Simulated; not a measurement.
**H₂Cl (doublet): the correlation ladder at distance Cl1–H2 along a hydrogen transfer = 1.320 Å, cc-pVDZ**

Aim: climb from Hartree-Fock through coupled cluster and multireference methods for H₂Cl (doublet) at one geometry and basis, and see what each rung misses.

The runs use an electronic-structure code, Gaussian basis; cc-pVDZ, core rule «outside noble gas», up to 5 orbitals frozen.

The runs, in order: UHF; CCSD(T) on ROHF; CCSD(T) on UHF; BCCD(T) on ROHF; CISD; CCSDT(Q) on ROHF; CCSDT(Q) on UHF; CISDTQ; CCSDTQ on ROHF; CCSDTQ on UHF; CASSCF and MRCISD+Q, 3 electrons in 3 orbitals; CASSCF and NEVPT2, 3 electrons in 3 orbitals; CASSCF and MRCISD+Q, 9 electrons in 6 orbitals; CASSCF and NEVPT2, 9 electrons in 6 orbitals.

**1. The system**

The geometry derives from fragments relaxed apart (PBE0/def2-TZVP) and kept rigid, so it is no stationary point. A hydrogen atom is moved between rigid fragments.

3 atoms, charge 0, spin multiplicity 2.

Atoms are counted from 1 here; the program's logs count them from 0.

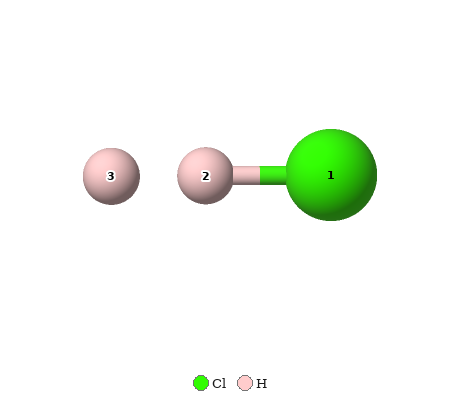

The geometry (chlorine green, hydrogen pink); atoms are numbered from 1 in the order of the file.

Geometry (Å):

```
Cl    0.0000    0.0000   -1.2113
H     0.0000    0.0000    0.1087
H     0.0000    0.0000    1.1027
```

In the tables R marks a restricted open-shell determinant and U an unrestricted one; 'pair' is the active space of 3 electrons in 3 orbitals; 'valence' is the active space of 9 electrons in 6 orbitals; energies count from the table's Hartree-Fock row.

**2. UHF**

File in.yaml:

```yaml
crystal:
  periodic: [false, false, false]
  atoms:
    - {symbol: Cl, position_ang: [0.000000, 0.000000, -1.211333]}
    - {symbol: H, position_ang: [0.000000, 0.000000, 0.108667]}
    - {symbol: H, position_ang: [0.000000, 0.000000, 1.102667]}
basis:
  gaussian: {orbitals: cc-pVDZ}
magnetization: {spin_polarized: true, initial_magnetization: 1}
hamiltonian: {xc: hf}
output: {orbitals: {seedname: orbitals}}
```

Command:

```
> dft run in.yaml --threads 1 --pin off --events-out ev --progress --plain --max-ram 3968MiB --backend cpu
```

The log of the run:

```text
Functional definition: HF
  name "HF"
  cite "Fock, Z. Phys. 61, 126 (1930) doi:10.1007/BF01340294"
  parent pbe
  exchange = exact_x
  correlation = 0
282 factors; integrals over basis functions are off by at most 1.2e-3 eV
mean field evaluation 1: about -12531.7974 eV, gradient 8.6e0 eV
mean field evaluation 2: about -12531.8105 eV, gradient 8.5e0 eV
mean field evaluation 4: about -12532.5436 eV, gradient 1.5e0 eV
mean field evaluation 8: about -12532.5799 eV, gradient 1.1e-3 eV
mean field -12532.57986927 eV, -460.5638153081 hartree, gradient 4.3e-5 eV, S^2 0.769910; 0 other end points of the search recorded, 0 dependent functions left out
reference -12532.57986927 eV, -460.5638153081 hartree; 10, 9 occupied and 18, 19 virtual orbitals, 282 factors
Total energy: -12532.57986927 eV, -460.5638153081 hartree
```

It took 0.15 s on 1 thread of AMD EPYC 7R13, shared host.

From the report: ⟨S²⟩ of the determinant 0.770 (pure doublet: 0.75).

**3. CCSD(T) on ROHF**

in.yaml, as its differences from that of step 2:

```diff
@@ -8,4 +8,4 @@
   gaussian: {orbitals: cc-pVDZ}
-magnetization: {spin_polarized: true, initial_magnetization: 1}
-hamiltonian: {xc: hf}
-output: {orbitals: {seedname: orbitals}}
+magnetization: {spin_polarized: false, initial_magnetization: 1}
+correlation: {method: ccsd_t, electrons: outside_noble_gas}
+output: {forces: true}
```

The command is unchanged.

The log of the run, shortened:

```text
Functional definition: HF
  name "HF"
  cite "Fock, Z. Phys. 61, 126 (1930) doi:10.1007/BF01340294"
  parent pbe
[...]
282 factors; integrals over basis functions are off by at most 1.2e-3 eV
[...]
mean field -12532.42676293 eV, -460.5581887537 hartree, gradient 1.1e-6 eV, S^2 0.750000; 3 other end points of the search recorded, 0 dependent functions left out
determinant -12532.42676293 eV, -460.5581887537 hartree, with singles and doubles -12537.27652448 eV, -460.7364142033 hartree
determinant -12529.37192255 eV, -460.4459254403 hartree, with singles and doubles -12534.22842678 eV, -460.6243986791 hartree
5 core orbitals not correlated: weight in the atoms' cores, before any rotation towards them, 1.000 or more for the frozen orbitals, at most 0.000 for the correlated occupied ones
reference -12532.42676293 eV, -460.5581887537 hartree; 5, 4 occupied and 18, 19 virtual orbitals, 282 factors
second order -4.26080884 eV of doubles, -0.07340640 eV of singles
cycle   1  -4.84976055 eV  change    9.9e-7 eV  update   2.1e-4
[...]
cycle   6  -4.84979370 eV  change   -3.8e-6 eV  update   1.6e-6
perturbative correction -0.08074243 eV, -0.0029672295 hartree
[...]
Total energy: -12537.35729906 eV, -460.7393826144 hartree
Atom 0 at     0.000000     0.000000    -1.211333 Å, force    -0.000000     0.000000    -2.108076 eV/Å
Atom 1 at     0.000000     0.000000     0.108667 Å, force     0.000000    -0.000000     1.013269 eV/Å
Atom 2 at     0.000000     0.000000     1.102667 Å, force     0.000000    -0.000000     1.094807 eV/Å
Dipole moment:     0.000000    -0.000000     0.287167 e Å
```

It took 0.91 s on 1 thread of AMD EPYC 7R13, shared host.

From the report: correlation -4.9305 eV; T1 0.023; largest double amplitude 0.05.

**4. CCSD(T) on UHF**

in.yaml, as its differences from that of step 3:

```diff
@@ -8,3 +8,3 @@
   gaussian: {orbitals: cc-pVDZ}
-magnetization: {spin_polarized: false, initial_magnetization: 1}
+magnetization: {spin_polarized: true, initial_magnetization: 1}
 correlation: {method: ccsd_t, electrons: outside_noble_gas}
```

Launched as before.

The log of the run, shortened:

```text
Functional definition: HF
  name "HF"
  cite "Fock, Z. Phys. 61, 126 (1930) doi:10.1007/BF01340294"
  parent pbe
[...]
282 factors; integrals over basis functions are off by at most 1.2e-3 eV
[...]
mean field -12532.57986927 eV, -460.5638153081 hartree, gradient 1.5e-6 eV, S^2 0.769910; 1 other end points of the search recorded, 0 dependent functions left out
determinant -12532.57986927 eV, -460.5638153081 hartree, with singles and doubles -12537.28059702 eV, -460.7365638665 hartree
determinant -12529.49183463 eV, -460.4503321282 hartree, with singles and doubles -12534.23129075 eV, -460.6245039279 hartree
5 core orbitals not correlated: weight in the atoms' cores, before any rotation towards them, 1.000 or more for the frozen orbitals, at most 0.000 for the correlated occupied ones
reference -12532.57986927 eV, -460.5638153081 hartree; 5, 4 occupied and 18, 19 virtual orbitals, 282 factors
second order -4.17752799 eV of doubles, -0.00000000 eV of singles
cycle   1  -4.70092130 eV  change   -1.9e-4 eV  update   3.7e-4
[...]
cycle   6  -4.70104482 eV  change   -3.2e-6 eV  update   1.3e-6
perturbative correction -0.07687968 eV, -0.0028252760 hartree
[...]
Total energy: -12537.35779377 eV, -460.7394007946 hartree
Atom 0 at     0.000000     0.000000    -1.211333 Å, force     0.000000    -0.000000    -2.109369 eV/Å
Atom 1 at     0.000000     0.000000     0.108667 Å, force     0.000000     0.000000     1.013792 eV/Å
Atom 2 at     0.000000     0.000000     1.102667 Å, force    -0.000000    -0.000000     1.095576 eV/Å
Dipole moment:    -0.000000    -0.000000     0.287114 e Å
```

Run time: 0.8 s. Hardware: 1 thread of AMD EPYC 7R13, shared host.

From the report: ⟨S²⟩ of the determinant 0.770 (pure doublet: 0.75); correlation -4.7779 eV; T1 0.011; largest double amplitude 0.05.

**5. BCCD(T) on ROHF**

in.yaml, as its differences from that of step 4:

```diff
@@ -8,4 +8,3 @@
   gaussian: {orbitals: cc-pVDZ}
-magnetization: {spin_polarized: true, initial_magnetization: 1}
-correlation: {method: ccsd_t, electrons: outside_noble_gas}
-output: {forces: true}
+magnetization: {spin_polarized: false, initial_magnetization: 1}
+correlation: {method: bccd_t, electrons: outside_noble_gas}
```

Same command.

The log of the run, shortened:

```text
Functional definition: HF
  name "HF"
  cite "Fock, Z. Phys. 61, 126 (1930) doi:10.1007/BF01340294"
  parent pbe
[...]
282 factors; integrals over basis functions are off by at most 1.2e-3 eV
[...]
mean field -12532.42676293 eV, -460.5581887537 hartree, gradient 1.1e-6 eV, S^2 0.750000; 3 other end points of the search recorded, 0 dependent functions left out
determinant -12532.42676293 eV, -460.5581887537 hartree, with singles and doubles -12537.27652448 eV, -460.7364142033 hartree
determinant -12529.37192255 eV, -460.4459254403 hartree, with singles and doubles -12534.22842678 eV, -460.6243986791 hartree
5 core orbitals not correlated: weight in the atoms' cores, before any rotation towards them, 1.000 or more for the frozen orbitals, at most 0.000 for the correlated occupied ones
reference -12532.42676293 eV, -460.5581887537 hartree; 5, 4 occupied and 18, 19 virtual orbitals, 282 factors
second order -4.26080884 eV of doubles, -0.07340640 eV of singles
cycle   1  -4.85505366 eV  change   -5.3e-3 eV  update   5.6e-3
[...]
cycle   8  -4.85243846 eV  change   -3.4e-6 eV  update   4.3e-6
perturbative correction -0.07860047 eV, -0.0028885139 hartree
Total energy: -12537.35780185 eV, -460.7394010918 hartree
```

Run time: 0.79 s. Hardware: 1 thread of AMD EPYC 7R13, shared host.

From the report: correlation -4.9310 eV; largest double amplitude 0.05.

**6. CISD**

in.yaml, as its differences from that of step 5:

```diff
@@ -9,2 +9,2 @@
 magnetization: {spin_polarized: false, initial_magnetization: 1}
-correlation: {method: bccd_t, electrons: outside_noble_gas}
+correlation: {active_space: {ras: {orbitals: [4, 1, 18], electrons: 9, max_holes: 2, max_particles: 2}, fixed_orbitals: true}}
```

Same command.

The log of the run:

```text
Functional definition: HF
  name "HF"
  cite "Fock, Z. Phys. 61, 126 (1930) doi:10.1007/BF01340294"
  parent pbe
  exchange = exact_x
  correlation = 0
282 factors; integrals over basis functions are off by at most 1.2e-3 eV
mean field evaluation 1: about -12531.7824 eV, gradient 1.0e1 eV
mean field evaluation 2: about -12531.7941 eV, gradient 1.0e1 eV
mean field evaluation 4: about -12532.3816 eV, gradient 1.6e0 eV
mean field evaluation 8: about -12532.4261 eV, gradient 2.1e-1 eV
mean field evaluation 16: about -12526.2936 eV, gradient 2.7e1 eV
mean field evaluation 32: about -12526.2936 eV, gradient 2.7e1 eV
mean field -12532.42676293 eV, -460.5581887537 hartree, gradient 1.1e-6 eV, S^2 0.750000; 3 other end points of the search recorded, 0 dependent functions left out
reference -12532.42676293 eV, -460.5581887537 hartree; 10, 9 occupied and 18, 19 virtual orbitals, 282 factors
state -12537.06043288 eV, -460.7284729836 hartree
Total energy: -12537.06043288 eV, -460.7284729836 hartree
```

Wall time 0.55 s (1 thread of AMD EPYC 7R13, shared host).

From the report: 3,800 determinants.

**7. CCSDT(Q) on ROHF**

in.yaml, as its differences from that of step 6:

```diff
@@ -9,2 +9,2 @@
 magnetization: {spin_polarized: false, initial_magnetization: 1}
-correlation: {active_space: {ras: {orbitals: [4, 1, 18], electrons: 9, max_holes: 2, max_particles: 2}, fixed_orbitals: true}}
+correlation: {method: ccsdt_q, electrons: outside_noble_gas}
```

The command is unchanged.

The log of the run, shortened:

```text
Functional definition: HF
  name "HF"
  cite "Fock, Z. Phys. 61, 126 (1930) doi:10.1007/BF01340294"
  parent pbe
[...]
479 factors; integrals over basis functions are off by at most 2.0e-7 eV
[...]
mean field -12532.42677189 eV, -460.5581890831 hartree, gradient 9.3e-6 eV, S^2 0.750000; 3 other end points of the search recorded, 0 dependent functions left out
determinant -12532.42677189 eV, -460.5581890831 hartree, with singles and doubles -12537.27655384 eV, -460.7364152824 hartree
determinant -12529.37193188 eV, -460.4459257834 hartree, with singles and doubles -12534.22845216 eV, -460.6243996117 hartree
5 core orbitals not correlated: weight in the atoms' cores, before any rotation towards them, 1.000 or more for the frozen orbitals, at most 0.000 for the correlated occupied ones
reference -12532.42677189 eV, -460.5581890831 hartree; 5, 4 occupied and 18, 19 virtual orbitals, 479 factors
second order -4.26083386 eV of doubles, -0.07340651 eV of singles
cycle   1  -4.70718793 eV  change   -3.7e-1 eV  update   4.7e-2
[...]
cycle  13  -4.93981754 eV  change   -6.1e-7 eV  update   2.6e-7
perturbative correction -0.00772555 eV, -0.0002839087 hartree
Total energy: -12537.37431498 eV, -460.7400079380 hartree
```

It took 4.3 s on 1 thread of AMD EPYC 7R13, shared host.

From the report: correlation -4.9475 eV; T1 0.024; largest double amplitude 0.06.

**8. CCSDT(Q) on UHF**

in.yaml, as its differences from that of step 7:

```diff
@@ -8,3 +8,3 @@
   gaussian: {orbitals: cc-pVDZ}
-magnetization: {spin_polarized: false, initial_magnetization: 1}
+magnetization: {spin_polarized: true, initial_magnetization: 1}
 correlation: {method: ccsdt_q, electrons: outside_noble_gas}
```

Same command.

The log of the run, shortened:

```text
Functional definition: HF
  name "HF"
  cite "Fock, Z. Phys. 61, 126 (1930) doi:10.1007/BF01340294"
  parent pbe
[...]
479 factors; integrals over basis functions are off by at most 2.0e-7 eV
[...]
mean field -12532.57987848 eV, -460.5638156465 hartree, gradient 9.0e-7 eV, S^2 0.769910; 1 other end points of the search recorded, 0 dependent functions left out
determinant -12532.57987848 eV, -460.5638156465 hartree, with singles and doubles -12537.28062621 eV, -460.7365649390 hartree
determinant -12529.49184417 eV, -460.4503324785 hartree, with singles and doubles -12534.23131613 eV, -460.6245048608 hartree
5 core orbitals not correlated: weight in the atoms' cores, before any rotation towards them, 1.000 or more for the frozen orbitals, at most 0.000 for the correlated occupied ones
reference -12532.57987848 eV, -460.5638156465 hartree; 5, 4 occupied and 18, 19 virtual orbitals, 479 factors
second order -4.17755236 eV of doubles, -0.00000000 eV of singles
cycle   1  -4.56338351 eV  change   -3.9e-1 eV  update   4.5e-2
[...]
cycle  13  -4.78705647 eV  change   -8.1e-7 eV  update   3.4e-7
perturbative correction -0.00743834 eV, -0.0002733538 hartree
Total energy: -12537.37437329 eV, -460.7400100809 hartree
```

It took 3.6 s on 1 thread of AMD EPYC 7R13, shared host.

From the report: ⟨S²⟩ of the determinant 0.770 (pure doublet: 0.75); correlation -4.7945 eV; T1 0.012; largest double amplitude 0.06.

**9. CISDTQ**

in.yaml, as its differences from that of step 8:

```diff
@@ -8,3 +8,3 @@
   gaussian: {orbitals: cc-pVDZ}
-magnetization: {spin_polarized: true, initial_magnetization: 1}
-correlation: {method: ccsdt_q, electrons: outside_noble_gas}
+magnetization: {spin_polarized: false, initial_magnetization: 1}
+correlation: {active_space: {ras: {orbitals: [4, 1, 18], electrons: 9, max_holes: 4, max_particles: 4}, fixed_orbitals: true}}
```

Command:

```
> dft run in.yaml --threads 2 --pin off --events-out ev --progress --plain --max-ram 23808MiB --backend cuda --devices 0, --max-vram 18GiB
```

The log of the run:

```text
Functional definition: HF
  name "HF"
  cite "Fock, Z. Phys. 61, 126 (1930) doi:10.1007/BF01340294"
  parent pbe
  exchange = exact_x
  correlation = 0
282 factors; integrals over basis functions are off by at most 1.2e-3 eV
mean field evaluation 1: about -12531.7824 eV, gradient 1.0e1 eV
mean field evaluation 2: about -12531.7941 eV, gradient 1.0e1 eV
mean field evaluation 4: about -12532.3815 eV, gradient 1.6e0 eV
mean field evaluation 8: about -12532.4261 eV, gradient 2.1e-1 eV
mean field evaluation 16: about -12526.2936 eV, gradient 2.7e1 eV
mean field evaluation 32: about -12526.2936 eV, gradient 2.7e1 eV
mean field -12532.42676293 eV, -460.5581887537 hartree, gradient 1.1e-6 eV, S^2 0.750000; 3 other end points of the search recorded, 0 dependent functions left out
reference -12532.42676293 eV, -460.5581887537 hartree; 10, 9 occupied and 18, 19 virtual orbitals, 282 factors
state -12537.36694705 eV, -460.7397371715 hartree
Total energy: -12537.36694705 eV, -460.7397371715 hartree
```

It took 4.1 s on 1 × H100 (card shared with other runs) with 2 threads of AMD EPYC 7R13, shared host; peak host memory 0.79 GiB.

From the report: 937,310 determinants.

**10. CCSDTQ on ROHF**

in.yaml, as its differences from that of step 9:

```diff
@@ -9,2 +9,2 @@
 magnetization: {spin_polarized: false, initial_magnetization: 1}
-correlation: {active_space: {ras: {orbitals: [4, 1, 18], electrons: 9, max_holes: 4, max_particles: 4}, fixed_orbitals: true}}
+correlation: {method: ccsdtq, electrons: outside_noble_gas}
```

Launched as before.

The log of the run, shortened:

```text
Functional definition: HF
  name "HF"
  cite "Fock, Z. Phys. 61, 126 (1930) doi:10.1007/BF01340294"
  parent pbe
[...]
479 factors; integrals over basis functions are off by at most 2.0e-7 eV
[...]
mean field -12532.42677189 eV, -460.5581890831 hartree, gradient 9.3e-6 eV, S^2 0.750000; 3 other end points of the search recorded, 0 dependent functions left out
determinant -12532.42677189 eV, -460.5581890831 hartree, with singles and doubles -12537.27655351 eV, -460.7364152703 hartree
determinant -12529.37193188 eV, -460.4459257834 hartree, with singles and doubles -12534.22845168 eV, -460.6243995939 hartree
5 core orbitals not correlated: weight in the atoms' cores, before any rotation towards them, 1.000 or more for the frozen orbitals, at most 0.000 for the correlated occupied ones
reference -12532.42677189 eV, -460.5581890831 hartree; 5, 4 occupied and 18, 19 virtual orbitals, 479 factors
second order -4.26083386 eV of doubles, -0.07340651 eV of singles
cycle   1  -4.70718930 eV  change   -3.7e-1 eV  update   4.7e-2
[...]
cycle  13  -4.94787568 eV  change   -3.5e-7 eV  update   7.6e-7
Total energy: -12537.37464758 eV, -460.7400201607 hartree
```

Wall time 9.5 s (1 × H100 (card shared with other runs) with 2 threads of AMD EPYC 7R13, shared host); peak host memory 0.84 GiB.

From the report: correlation -4.9479 eV; T1 0.024; largest double amplitude 0.06.

**11. CCSDTQ on UHF**

in.yaml, as its differences from that of step 10:

```diff
@@ -8,3 +8,3 @@
   gaussian: {orbitals: cc-pVDZ}
-magnetization: {spin_polarized: false, initial_magnetization: 1}
+magnetization: {spin_polarized: true, initial_magnetization: 1}
 correlation: {method: ccsdtq, electrons: outside_noble_gas}
```

Launched as before.

The log of the run, shortened:

```text
Functional definition: HF
  name "HF"
  cite "Fock, Z. Phys. 61, 126 (1930) doi:10.1007/BF01340294"
  parent pbe
[...]
479 factors; integrals over basis functions are off by at most 2.0e-7 eV
[...]
mean field -12532.57987848 eV, -460.5638156465 hartree, gradient 9.0e-7 eV, S^2 0.769910; 1 other end points of the search recorded, 0 dependent functions left out
determinant -12532.57987848 eV, -460.5638156465 hartree, with singles and doubles -12537.28062583 eV, -460.7365649253 hartree
determinant -12529.49184417 eV, -460.4503324785 hartree, with singles and doubles -12534.23131569 eV, -460.6245048445 hartree
5 core orbitals not correlated: weight in the atoms' cores, before any rotation towards them, 1.000 or more for the frozen orbitals, at most 0.000 for the correlated occupied ones
reference -12532.57987848 eV, -460.5638156465 hartree; 5, 4 occupied and 18, 19 virtual orbitals, 479 factors
second order -4.17755236 eV of doubles, -0.00000000 eV of singles
cycle   1  -4.56338484 eV  change   -3.9e-1 eV  update   4.5e-2
[...]
cycle  13  -4.79486119 eV  change   -2.8e-7 eV  update   8.8e-7
Total energy: -12537.37473967 eV, -460.7400235452 hartree
```

It took 8.5 s on 1 × H100 (card shared with other runs) with 2 threads of AMD EPYC 7R13, shared host; peak host memory 0.84 GiB.

From the report: ⟨S²⟩ of the determinant 0.770 (pure doublet: 0.75); correlation -4.7949 eV; T1 0.012; largest double amplitude 0.06.

**12. CASSCF and MRCISD+Q, 3 electrons in 3 orbitals**

in.yaml, as its differences from that of step 11:

```diff
@@ -8,3 +8,3 @@
   gaussian: {orbitals: cc-pVDZ}
-magnetization: {spin_polarized: true, initial_magnetization: 1}
-correlation: {method: ccsdtq, electrons: outside_noble_gas}
+magnetization: {spin_polarized: false, initial_magnetization: 1}
+correlation: {method: fic_mrcisd_q, electrons: outside_noble_gas, active_space: {window: {electrons: 3, orbitals: 3}}}
```

Command:

```
> dft run in.yaml --threads 1 --pin off --events-out ev --progress --plain --max-ram 3968MiB --backend cpu
```

The log of the run, shortened:

```text
Functional definition: HF
  name "HF"
  cite "Fock, Z. Phys. 61, 126 (1930) doi:10.1007/BF01340294"
  parent pbe
[...]
282 factors; integrals over basis functions are off by at most 1.2e-3 eV
[...]
mean field -12532.42676293 eV, -460.5581887537 hartree, gradient 1.1e-6 eV, S^2 0.750000; 3 other end points of the search recorded, 0 dependent functions left out
reference -12532.42676293 eV, -460.5581887537 hartree; 10, 9 occupied and 18, 19 virtual orbitals, 282 factors
state -12532.97937635 eV, -460.5784969224 hartree
contracted CI cycle   1: correlation 0.00000000 eV, 0.0000000000 hartree, residual 1.77e1 eV
contracted CI cycle   2: correlation -4.05868705 eV, -0.1491539980 hartree, residual 2.39e0 eV
contracted CI cycle   3: correlation -4.14065999 eV, -0.1521664480 hartree, residual 5.63e-1 eV
contracted CI cycle   4: correlation -4.14542625 eV, -0.1523416049 hartree, residual 1.44e-1 eV
contracted CI cycle   5: correlation -4.14575005 eV, -0.1523535042 hartree, residual 5.07e-2 eV
contracted CI cycle   6: correlation -4.14579122 eV, -0.1523550172 hartree, residual 1.80e-2 eV
contracted CI cycle   7: correlation -4.14579585 eV, -0.1523551875 hartree, residual 5.24e-3 eV
contracted CI cycle   8: correlation -4.14579626 eV, -0.1523552026 hartree, residual 1.36e-3 eV
state -12532.97937635 eV, -460.5784969224 hartree; corrected -12537.36854310 eV, -460.7397958254 hartree
Total energy: -12537.36854310 eV, -460.7397958254 hartree
```

It took 0.54 s on 1 thread of AMD EPYC 7R13, shared host.

From the report: 9 determinants; active occupations 1.97, 1.00, 0.03.

(Continued in part 2 of 2.)
